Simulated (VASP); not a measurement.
# VSe2 under strain, part 4 of 7

How does the pressure of VSe2 answer to a change of volume? The bands are shown for each cell. All runs use PBEsol. Left out of this account: 1 further run (fields: a reference on another mesh). The start is a computed cell from the Materials Project.

VASP 6.6.1; PBEsol, spin-polarised from a ferromagnetic start (one magnetic atom a cell); plane waves and PAW (V_sv, Se).

Still holding for the runs below: The cell holds one magnetic atom, so no antiferromagnetic order fits into it. Spin-orbit coupling is off here; it would split degenerate levels.

So far, pressure (GPa): step 2 (bands, cell as listed) -4.90; step 3 (cell volume +4.0 %) -7.30; step 4 (cell volume +8.0 %) -9.02.

## 5. Bands, sheared, principal strains -2.4, -0.3, +2.8 %

The cell is sheared at fixed volume, which lowers its symmetry.

Input file INCAR:

```
SYSTEM = VSe2
PREC = Accurate
ENCUT = 400
EDIFF = 1E-06
NELM = 100
ISMEAR = -1
SIGMA = 0.05
LREAL = .FALSE.
ALGO = Normal
GGA = PS
NBANDS = 29
ISPIN = 2
MAGMOM = 2 0 0
LASPH = .TRUE.
LMAXMIX = 4
LORBIT = 11
LWAVE = .FALSE.
LCHARG = .FALSE.
KPAR = 4
```

Input file POSCAR:

```
VSe2
1.0
    3.3845380000      0.0380550000      0.0206180000
   -1.6593130000      3.0016530000     -0.0589350000
    0.0382090000     -0.1040550000      6.3171140000
V Se
1 2
Direct
    0.0000000000      0.0000000000      0.0000000000
    0.6666666700      0.3333333300      0.7587290600
    0.3333333300      0.6666666700      0.2412709400
```

Input file KPOINTS:

```
Automatic mesh
0
Gamma
10 10 5
0 0 0
```

Input file KPOINTS_OPT:

```
Line mode
16
Line-mode
Reciprocal
 -0.50000000   0.00000000   0.00000000 X
  0.00000000   0.00000000   0.00000000 GAMMA

  0.00000000   0.00000000   0.00000000 GAMMA
  0.00000000   0.00000000   0.50000000 Y

 -0.50000000   0.00000000   0.50000000 L
  0.00000000   0.00000000   0.00000000 GAMMA

  0.00000000   0.00000000   0.00000000 GAMMA
  0.00000000   0.50000000  -0.50000000 Z

 -0.50000000   0.50000000  -0.50000000 N
  0.00000000   0.00000000   0.00000000 GAMMA

  0.00000000   0.00000000   0.00000000 GAMMA
  0.00000000   0.50000000   0.00000000 M

 -0.50000000   0.50000000   0.00000000 R
  0.00000000   0.00000000   0.00000000 GAMMA
```

Potentials, in the order of the species: V_sv and Se (PBE family, release 64).

Started as:

```bash
$ mpirun -np 4 vasp_std
```

The program printed:

```text
[... set-up lines as in an earlier step ...]
 entering main loop
       N       E                     dE             d eps       ncg     rms          rms(c)
DAV:   1     0.169775215403E+03    0.16978E+03   -0.97584E+03 30168   0.661E+02
DAV:   2    -0.139111814853E+02   -0.18369E+03   -0.17576E+03 32227   0.218E+02
DAV:   3    -0.221443334867E+02   -0.82332E+01   -0.81600E+01 35398   0.475E+01
DAV:   4    -0.222014774194E+02   -0.57144E-01   -0.57126E-01 33177   0.429E+00
DAV:   5    -0.222017875687E+02   -0.31015E-03   -0.31015E-03 34070   0.341E-01    0.209E+01
DAV:   6    -0.254612467395E+02   -0.32595E+01   -0.58948E+01 31993   0.344E+01    0.270E+01
DAV:   7    -0.203506025573E+02    0.51106E+01   -0.88266E+01 34029   0.387E+01    0.100E+01
DAV:   8    -0.194875857453E+02    0.86302E+00   -0.20640E+00 32898   0.693E+00    0.415E+00
DAV:   9    -0.193781104805E+02    0.10948E+00   -0.38197E-01 33760   0.276E+00    0.129E+00
DAV:  10    -0.193727001241E+02    0.54104E-02   -0.47599E-02 33171   0.974E-01    0.725E-01
DAV:  11    -0.193749643888E+02   -0.22643E-02   -0.21352E-02 31658   0.481E-01    0.205E-01
DAV:  12    -0.193755640492E+02   -0.59966E-03   -0.15026E-03 32793   0.160E-01    0.174E-01
DAV:  13    -0.193760309191E+02   -0.46687E-03   -0.94315E-04 32505   0.103E-01    0.112E-01
DAV:  14    -0.193762221464E+02   -0.19123E-03   -0.78039E-04 32994   0.857E-02    0.504E-02
DAV:  15    -0.193762393992E+02   -0.17253E-04   -0.13379E-04 33456   0.450E-02    0.181E-02
DAV:  16    -0.193762414753E+02   -0.20761E-05   -0.16586E-05 32569   0.139E-02    0.668E-03
DAV:  17    -0.193762414532E+02    0.22092E-07   -0.12589E-06 21861   0.461E-03
   1 F= -.19376241E+02 E0= -.19370361E+02  d E =-.117614E-01  mag=     0.7897
 Start KPOINTS_OPT (optional k-point list driver)
k-point batch [1-112\112]
       N       E                     dE             ncg
DAV:   1    -0.112280034435E+05   -0.54751E+05    13576
DAV:   2    -0.313884547315E+05   -0.20160E+05    14214
DAV:   3    -0.322119508168E+05   -0.82350E+03    15693
DAV:   4    -0.322180371533E+05   -0.60863E+01    15072
DAV:   5    -0.322180739780E+05   -0.36825E-01    15050
DAV:   6    -0.322180744413E+05   -0.46335E-03    15472
DAV:   7    -0.322180744486E+05   -0.73218E-05    12735
DAV:   8    -0.322180744491E+05   -0.45529E-06    10573
```

Run time: 86 s. Hardware: 4 MPI ranks of Intel Xeon 6975P-C (Granite Rapids), shared host; peak memory 3.2 GiB; 5 min of CPU time.

OUTCAR, selected parts (step 5):

```text
   k-points           NKPTS =    252   k-points in BZ     NKDIM =    252   number of bands    NBANDS=     29

   ENCUT  =  400.0 eV  29.40 Ry    5.42 a.u.   5.52  5.59 10.30*2*pi/ulx,y,z

   NELECT =      25.0000    total number of electrons

 E-fermi :   4.5409

 spin component 1
 k-point     1 :       0.0000    0.0000    0.0000
  band No.  band energies     occupation
    ...
      9       2.0436      1.00000
     10       3.8859      1.00000
     11       4.0545      0.99994
     12       4.1087      0.99982
     13       4.1500      0.99960
     14       5.0029      0.00010
     15       5.3218      0.00000
     16       7.5256      0.00000
     17       7.5572      0.00000
     18      10.0698      0.00000
    ...

 k-point     2 :       0.1000   -0.0000    0.0000
  band No.  band energies     occupation
    ...
      9       1.9757      1.00000
     10       3.4714      1.00000
     11       3.7361      1.00000
     12       4.0798      0.99990
     13       4.2165      0.99848
     14       4.9491      0.00028
     15       5.2730      0.00000
     16       7.0416      0.00000
     17       7.4737      0.00000
     18      10.6232      0.00000
    ...

  Total       -2.1284168     -2.7858592     -0.8187150     -0.2977731      0.7102980     -0.1860826
  in kB      -52.8238173    -69.1404597    -20.3191645     -7.3902396     17.6284324     -4.6182645
  external PRESSURE =     -47.4278138 kB  Pullay stress =       0.0000000 kB

 POSITION                                       TOTAL-FORCE (eV/Angst)
 -----------------------------------------------------------------------------------
      0.00000      0.00000      0.00000         0.000000     -0.000000      0.000000
      1.73224      0.94697      4.78708         0.056910     -0.209875      0.065145
      0.03119      1.98868      1.49172        -0.056910      0.209875     -0.065145
 -----------------------------------------------------------------------------------
    total drift:                               -0.000000     -0.000000     -0.000000

  FREE ENERGIE OF THE ION-ELECTRON SYSTEM (eV)
  ---------------------------------------------------
  free  energy   TOTEN  =       -19.3762414532 eV

  energy  without entropy=      -19.3644800848  energy(sigma->0) =      -19.37036077

 magnetization (x)
# of ion       s       p       d       tot
------------------------------------------
    1        0.013   0.006   0.824   0.843
    2       -0.001  -0.061   0.005  -0.057
    3       -0.001  -0.061   0.005  -0.057
--------------------------------------------------
tot          0.011  -0.115   0.833   0.729

[... 1 part as in an earlier step ...]

[... 19 further parts left out ...]
```

The path and its labels are those of the sheared lattice, so a letter need not mean the same point as in the unstrained cell.

This step gave:

```
irreducible k-points                              : 252
symmetry operations                               : 2
free energy (TOTEN)                               : -19.38 eV
energy at zero smearing                           : -19.37 eV
Fermi energy                                      : 4.541 eV
pressure                                          : -4.743 GPa
moment of the cell, from the last line of the log : 0.7897 μB
```

Spin moment in the PAW sphere by atom:

```csv
atom,spin moment in the PAW sphere (μB)
V1,0.843
Se2,-0.057
Se3,-0.057
```

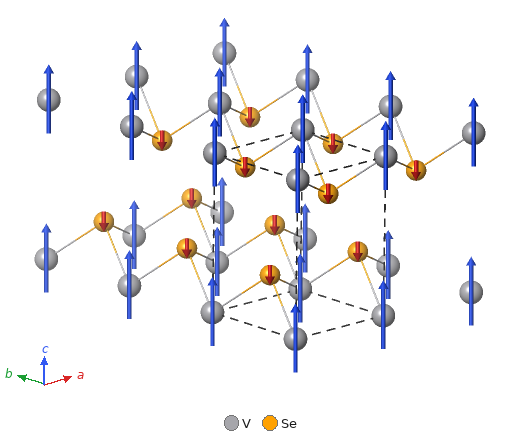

Spin moment in the PAW sphere as arrows, the longest 0.843 μB. Up and down stand for the sign. Arrows give size and sign along the axis of quantisation, drawn up and down the page. Each arrow also spans its atom, so small moments look longer than they are. The two directions have two colours. Bonds to atoms that aren't drawn are left out. 2×3×1 cells are drawn. Some periodic images of atoms are drawn too.

Spin up. Electronic bands along the path, in eV, zero at the Fermi level; # counts the bands kept:

```csv
point,#4,#5,#6,#7,#8,#9,#10,#11
X,-2.75,-2.67,-1.27,-0.78,0.14,0.67,2.47,2.98
Γ,-0.66,-0.49,-0.43,-0.39,0.46,0.78,2.98,3.02
Y,-2.48,-0.66,-0.49,0.17,0.33,0.69,3.13,3.20
jump to L,-2.76,-1.67,-1.07,-1.04,0.14,0.65,2.62,3.05
Γ,-0.66,-0.49,-0.43,-0.39,0.46,0.78,2.98,3.02
Z,-2.55,-1.90,-1.10,-0.88,0.15,0.57,2.65,3.11
jump to N,-2.98,-1.50,-1.36,-0.99,0.22,0.67,2.57,3.07
Γ,-0.66,-0.49,-0.43,-0.39,0.46,0.78,2.98,3.02
M,-2.89,-2.47,-1.08,-0.84,0.15,0.59,2.50,2.97
jump to R,-2.88,-2.58,-1.57,-0.77,0.23,0.69,2.53,2.92
Γ,-0.66,-0.49,-0.43,-0.39,0.46,0.78,2.98,3.02
```

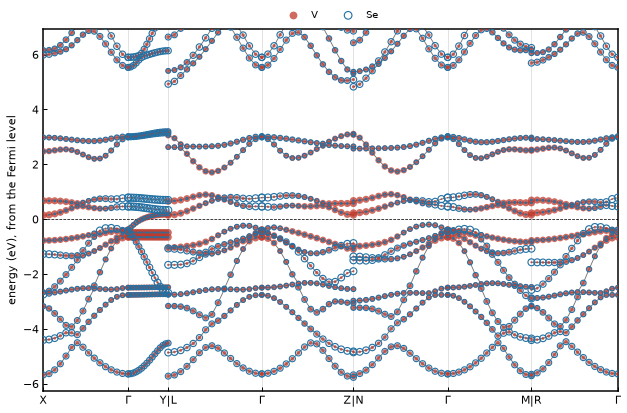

Electronic bands along the path; dots are coloured as in the legend, and their area grows with the weight.

Spin down. The electronic bands at the labelled points (eV, zero at the Fermi level; # counts the bands kept):

```csv
point,#3,#4,#5,#6,#7,#8,#9,#10
X,-2.97,-2.73,-2.43,-1.30,-0.12,1.01,1.54,2.84
Γ,-2.23,-0.46,0.13,0.36,0.40,0.41,0.71,3.19
Y,-2.49,-2.21,0.13,0.27,0.37,0.62,0.94,3.34
jump to L,-2.98,-2.54,-1.66,-1.09,-0.36,1.01,1.51,2.95
Γ,-2.23,-0.46,0.13,0.36,0.40,0.41,0.71,3.19
Z,-2.87,-2.32,-1.89,-0.90,-0.44,1.01,1.42,2.99
jump to N,-3.05,-2.78,-1.49,-1.38,-0.27,1.04,1.54,2.90
Γ,-2.23,-0.46,0.13,0.36,0.40,0.41,0.71,3.19
M,-2.95,-2.87,-2.22,-1.10,-0.18,1.01,1.45,2.87
jump to R,-2.97,-2.66,-2.57,-1.60,-0.08,1.04,1.57,2.89
Γ,-2.23,-0.46,0.13,0.36,0.40,0.41,0.71,3.19
```

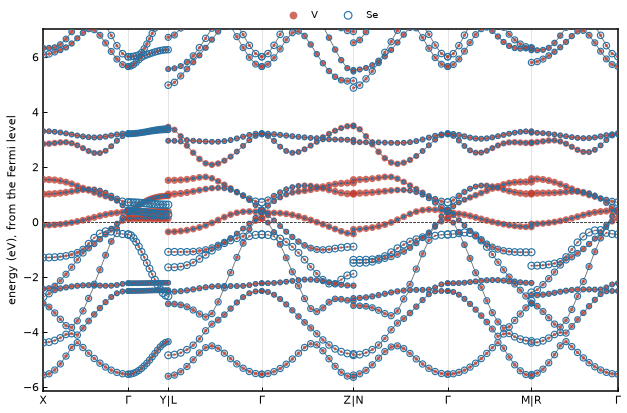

Electronic bands along the path; dots are coloured as in the legend, and their area grows with the weight.

Force by atom:

```csv
atom,x (eV/Å),y (eV/Å),z (eV/Å),size
V1,0.000,0.000,0.000,0.000
Se2,0.057,-0.210,0.065,0.227
Se3,-0.057,0.210,-0.065,0.227
```

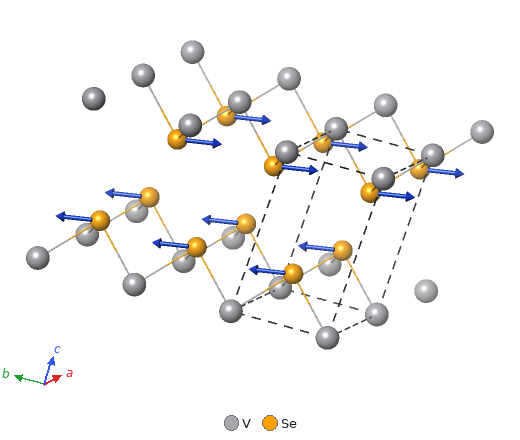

Force as arrows, the longest 0.227 eV/Å. Bonds to atoms that aren't drawn are left out. 2×3×1 cells are drawn. Some periodic images of atoms are drawn too.

 The pressure is -4.74 GPa, and the symmetry operations fall from 12 to 2.

(Continued in part 5 of 7.)

[Lines on the potential files, build, host, timing and source positions are cut from VASP's logs without a mark.]

[Logs are printed without paths, hosts, clocks, repeated set-up lines and the standing remarks that a program may print on its own settings, such as how far it seeks lower states.]

[Hosts, paths, dates, database ids (printed as entryN), source tags and the programs' standing remarks are cut or masked in the printed files.]

[A measured line is paired with the nearest computed mode of its activity, which favours agreement.]

[In band tables of VASP the shares of atoms and orbitals are scaled to a sum of 1 inside the atoms' spheres.]
